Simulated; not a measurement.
# V_F (−1) in a 54-atom cell of LiF (Fm-3m), part 2 of 2

One charge state (−1) of a vacancy in LiF (Fm-3m), run in a cell of 54 host atoms with 1 F taken out.

Plane-wave PAW DFT, PBEsol; relaxation and single points of a defect supercell at fixed charge in a uniform background.

So far: Starting point; Relaxation, PBEsol.

**3. Levels and charges at this geometry**

Level of this step: plane-wave PAW DFT, PBEsol; single point of a charged defect supercell on the structure relaxed with PBEsol; PAW set soft_1.

Defect states can disperse in a cell of this size, so the energy is taken again at a 2×2×2 shifted mesh, on the relaxed structure. This run also reports how far each state near the gap is spread.

The sampling is now a 2×2×2 shifted mesh.

Input file qm1.point/input.yaml:

```yaml
crystal:
  checkpoint: "../qm1.relax.run"
  host: checkpoint
total_charge: -1
basis:
  ecutwfc: 420
  xc_grid: 2
hamiltonian:
  xc: pbesol
  pseudopotentials: { kind: paw, paw: { folder: soft_1 }, xc_functional: pbe }
kpoints:
  mp_grid: { grid: [2, 2, 2], shift: [0.5, 0.5, 0.5] }
scf:
  occupations: { method: fermi_dirac, width: 0.01 }
  max_iter: 60
output:
  forces: true
  eigenvalues: true
  charged_corrections:
    epsilon: 2.09
    static_epsilon: 9.46
    defect_position: [0.5, 0.5, 0.5]
  eigenstates: { localisation: true }
  populations: true
  band_densities: [{ bands: [v1, v1] }, { bands: [c1, c1] }]
  write_density: true
  write_potential: true
  volumetric_format: npy
  elf: true
checkpoint:
  read: "../qm1.relax.run"
  write: "../qm1.point.run"
  compress: false
  write_wavefunctions: false
  write_every: 100000
```

The run is started by

```bash
dft run input.yaml --threads 4 --pin off --max-ram 7536MiB --backend cpu --events-out ev --progress --plain --runs-dir out
```

Numbers of over 12 decimals in the logs are rounded to 6 here.

Log:

```text
[...]
crystal.checkpoint: the structure is that of <dir>, a `relax` run, at its step 5: its result, under pbesol at a charge of -1 e; 53 atoms read, 0 with a starting moment; crystal.structure_sha256 for this input is
[...]
Crystal: 53 atoms, lattice volume = 474.394 Å³
Basis set: ecut = 420 eV, 9305 PW (Γ), exchange–correlation on 120×120×120 points (8 copies of the dense FFT grid, shifted against one another)
Bands: 185, of which v1, the nominal top of the filled ones, is band 132 counted from 1 (131 counted from 0)
Symmetry: 1 space group operations
[...]
k-points: 4 of 8 (time reversal used)
[...]
iter 1 solved again at ethr=2.36e-6 eV; its pass at ethr=3.10e-3 eV (dr2=6.24e-3 eV) is discarded
[...]
SCF iter   7: F=-26364.856831 eV  HF=-26364.856831 eV  |F-HF|=2.38e-9  |Δ(HF+E_count)|=   9.46e-9  Δρ=1.11e-6  dr2=6.54e-9  ethr=3.79e-11  ⟨swp⟩=17.0  Hψ=5491  notcnv=0
SCF 1 converged in 7 iterations: F = -26364.856831 eV  dr2 = 6.54e-9
[...]
SCF converged after 7 iterations
Free energy (F): -26364.856831 eV
[...]
Internal energy: -26364.856831 eV  (E = F + TS)
E sigma→0 (E₀):  -26364.856831 eV
Fermi energy:    7.846288 eV
[...]
--- Forces (eV/Å), atoms counted from 1 ---
  atom   1  Li     0.00008072    -0.00009814     0.00021188
  atom   2  F      0.00260131     0.00274279     0.00261873
  [... 21 atoms left out ...]
  atom  24  F     -0.00154929     0.01710835    -0.01716797
  [... 3 atoms left out ...]
  atom  28  Li     0.00247465     0.00230596     0.05766424
  atom  29  F      0.01605431     0.01524598    -0.01060657
  [... 2 atoms left out ...]
  atom  32  Li     0.00228820     0.05756179     0.00208364
  [... 1 atom left out ...]
  atom  34  Li    -0.05783829    -0.00183866    -0.00214876
  [... 4 atoms left out ...]
  atom  39  F     -0.01734590     0.01794625    -0.00196535
  [... 4 atoms left out ...]
  atom  44  Li     0.05772788     0.00169003     0.00238136
  atom  45  F     -0.00996645     0.01570768     0.01602827
  atom  46  Li    -0.00228796    -0.05761889    -0.00195755
  [... 3 atoms left out ...]
  atom  50  Li    -0.00234188    -0.00243489    -0.05777646
  [... 3 atoms left out ...]
  max |Σ_I F_I| component: 9.41e-6 eV/Å
--- Charged-cell corrections in eV (Makov–Payne, q = -1.000 e, ε = 2.090 of the electrons, 9.460 with the ions) ---
[...]
E_corr1          = +1.275759  (monopole, q²α_M/2εL)
  F Makov-Payne    = n/a  (the rows are of the electrons' constant alone; dft place-levels tells what screens the charge)
[...]
--- Band table (eV) ---
[...]
[... further k-points left out ...]
--- Löwdin populations: 53 sites ---
  site symbol       q [e]
     0     Li      2.2263
     1      F      7.7221
  [... 21 atoms left out ...]
    23      F      7.7302
  [... 3 atoms left out ...]
    27     Li      2.4032
    28      F      7.7302
  [... 2 atoms left out ...]
    31     Li      2.4032
  [... 1 atom left out ...]
    33     Li      2.4032
  [... 4 atoms left out ...]
    38      F      7.7302
  [... 4 atoms left out ...]
    43     Li      2.4032
    44      F      7.7302
    45     Li      2.4032
  [... 3 atoms left out ...]
    49     Li      2.4032
  [... 3 atoms left out ...]
  spilling = 0.007242 (of n_electrons = 264.000000)
--- Band densities, each state counted as filled ---
  window                                       electrons  max residual (eV)  cut levels
  bands: [v1, v1]                               2.000000             3.1e-9           0
  bands: [c1, c1]                               2.000000             9.2e-5           0
```

Run time: 15 s. Hardware: 4 threads of Intel Xeon Platinum 8488C (Sapphire Rapids), shared host; peak memory 1.9 GiB; 54 s of CPU time.

The column dr2 measures how far the density is from self-consistency, as an energy; F and HF (Harris–Foulkes) agree once it is small.

Under PBEsol at a 2×2×2 shifted mesh the largest force component on this structure is 0.06 eV/Å.

States next to the filling edge at the first k-point, on the run's own zero (eigenstates.tsv). The participation number counts the atoms that a state is spread over, of 53; bands count from 0.

```csv
spin,band,energy (eV),occupation,participation,largest share on,share
both,126,-0.037,2.00,19.0,F16,0.08
both,127,-0.025,2.00,19.5,F2,0.08
both,128,-0.025,2.00,19.5,F2,0.08
both,129,0.036,2.00,26.2,F22,0.05
both,130,0.036,2.00,26.1,F10,0.05
both,131,6.764,2.00,10.0,Li28,0.13
both,132,8.806,0.00,48.3,Li1,0.03
both,133,9.633,0.00,47.0,Li28,0.03
both,134,9.925,0.00,34.2,Li32,0.06
both,135,9.926,0.00,34.2,Li34,0.06
both,136,10.252,0.00,46.1,F53,0.05
```

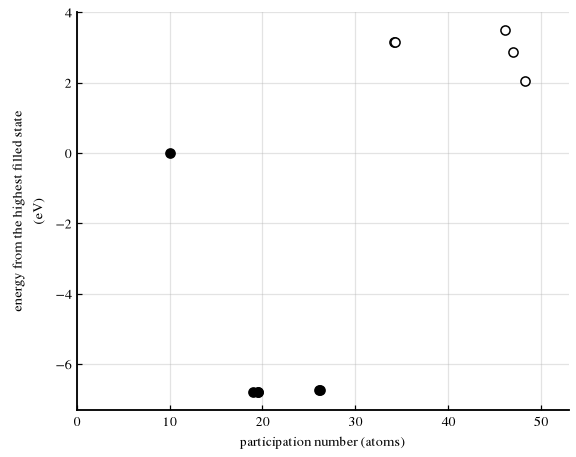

States next to the filling edge at the first k-point: energy against spread. Filled marks are occupied, open marks empty.

Under PBEsol at the first k-point of a 2×2×2 shifted mesh, the highest filled state is spread over 10 of 53 atoms, and the lowest empty one, 2.04 eV above it, is spread over 48 of 53 atoms.

Valence electrons by atom (Löwdin), nearest atoms first, with the excess over far atoms of the same element, which can also hold differences between inequivalent host sites (the log counts sites from 0):

```
atom  distance from the centre (Å)  electrons  excess
Li46                          2.00      2.403   0.176
Li50                          2.01      2.403   0.176
Li44                          2.01      2.403   0.176
Li34                          2.01      2.403   0.176
Li28                          2.01      2.403   0.176
Li32                          2.02      2.403   0.176
 F45                          2.99      7.730   0.008
 F39                          2.99      7.730   0.008
```

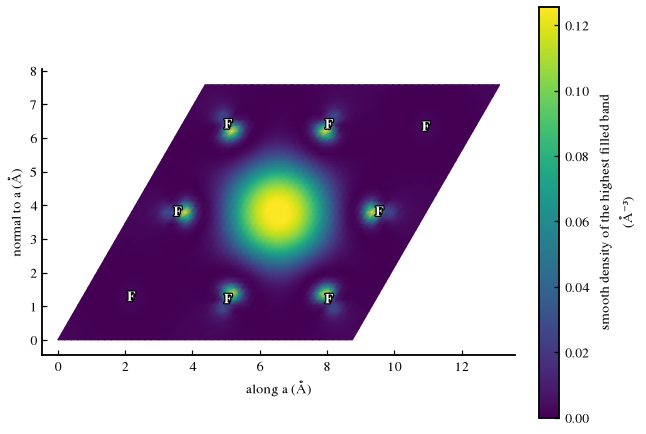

Smooth density of the highest filled band in the ac plane at fractional y = 0.500, through the centre, with atoms of F within 0.45 Å of it.

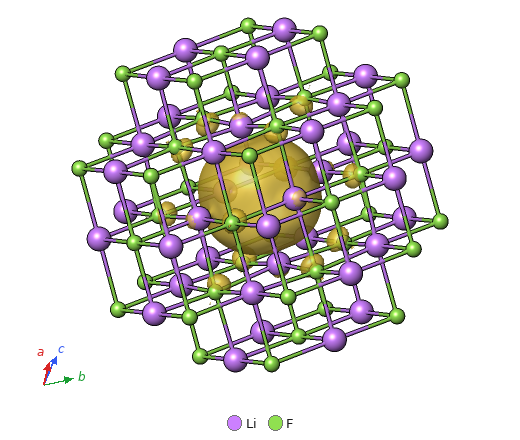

Surface of smooth density of the highest filled band = 0.029 Å⁻³, which holds about 70 % of the integral of its size. Atoms within 5.5 Å of the centre are drawn.

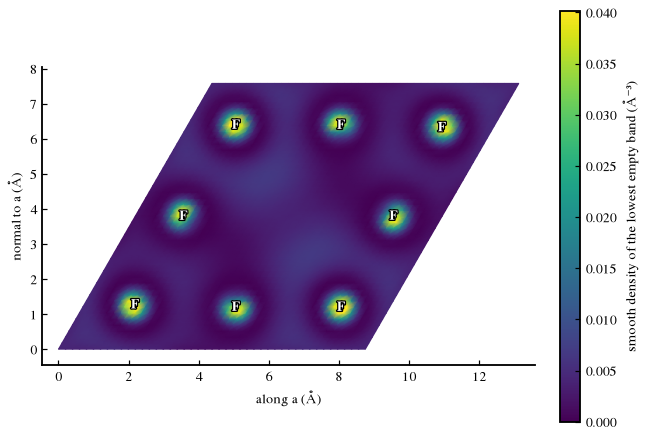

Smooth density of the lowest empty band in the ac plane at fractional y = 0.500, through the centre, with atoms of F within 0.45 Å of it.

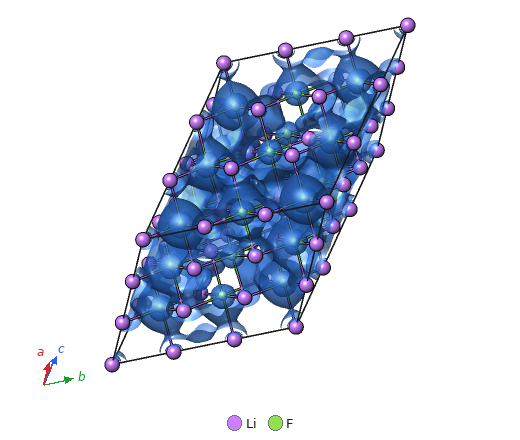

Surface of smooth density of the lowest empty band = 0.0042 Å⁻³, which holds about 70 % of the integral of its size. Bonds to atoms that aren't drawn are left out.

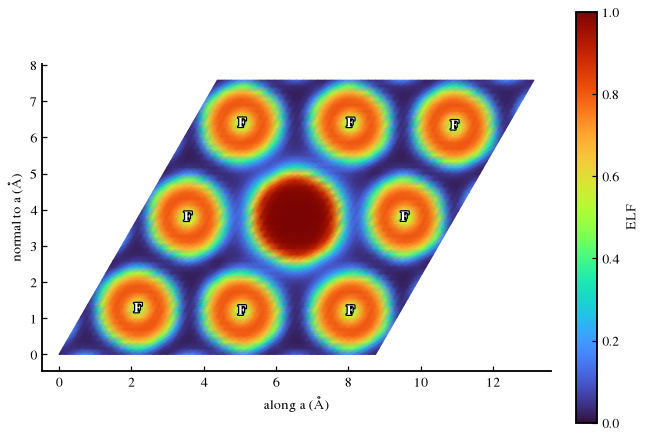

ELF in the ac plane at fractional y = 0.500, through the centre, with atoms of F within 0.45 Å of it. It is the smooth field of the valence electrons, not physical close to the nuclei.

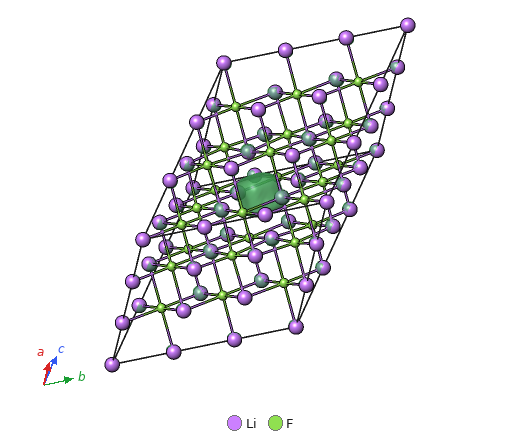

Surface of ELF = 0.85. Bonds to atoms that aren't drawn are left out.

From the caveats of place-levels on the PBEsol run of this state at a 2×2×2 shifted mesh, each cut to its opening words:

- charge −1: its alignment with the host at atomic sites is doubtful: the cell is too small to show whether the defect's potential has decayed: take a larger one

**4. Outcome**

| Quantity | Value |
| --- | --- |
| charge | −1 |
| total moment | none, the run has no spin polarisation |
| energy gained in the first finished relaxation of this state as set up | 0.64 eV, from the randomly displaced start |
| largest displacement from the ideal sites | 0.08 Å |
| atoms nearest to the centre | Li 2.00, Li 2.01, Li 2.01, Li 2.01, Li 2.01, Li 2.02 Å |
| correction by place-levels, image charge and alignment (PBEsol) | 0.45 eV |
| highest filled state at the first k-point | spread over 10 of 53 atoms |
| lowest empty state at the first k-point | 2.04 eV above it, spread over 48 of 53 atoms |

In words: At charge −1 the cell relaxes by 0.64 eV from its start (a figure that depends in part on that start) in its first finished relaxation; after the last one (PBEsol) atoms stand up to 0.08 Å from the ideal sites; at the first k-point the highest filled state is spread over 10 of 53 atoms and the lowest empty one lies 2.04 eV above it. place-levels (PBEsol) holds charge −1 at 0 μB, and puts (0/−1) at 7.20 eV above the valence top, with a gap of 8.31 eV. The energy fell by 0.641 eV from the randomly displaced start; against the sites as typed, F24 ends farthest off, by 0.08 Å, once the mean shift is taken out. Against a neutral run at the same places, place-levels reads the difference in charge as narrow (0.74 Å where it is widest against the cell, wide from 1.24 Å); the carrier so read can be that of either run. What this leaves open: the images are only 8.8 Å apart; PBEsol makes the gap too small and tends to spread out bound carriers.

[Logs are printed without paths, hosts, clocks, repeated set-up lines and the standing remarks that a program may print on its own settings, such as how far it seeks lower states.]

[Hosts, paths, dates, database ids (printed as entryN), source tags and the programs' standing remarks are cut or masked in the printed files.]

[A defect's name tells the site on which it was built; relaxed atoms can leave that site.]

[For some hosts the program warned that the k-mesh of the response run may be too coarse for force constants and the static dielectric constant; such warnings are not shown here.]
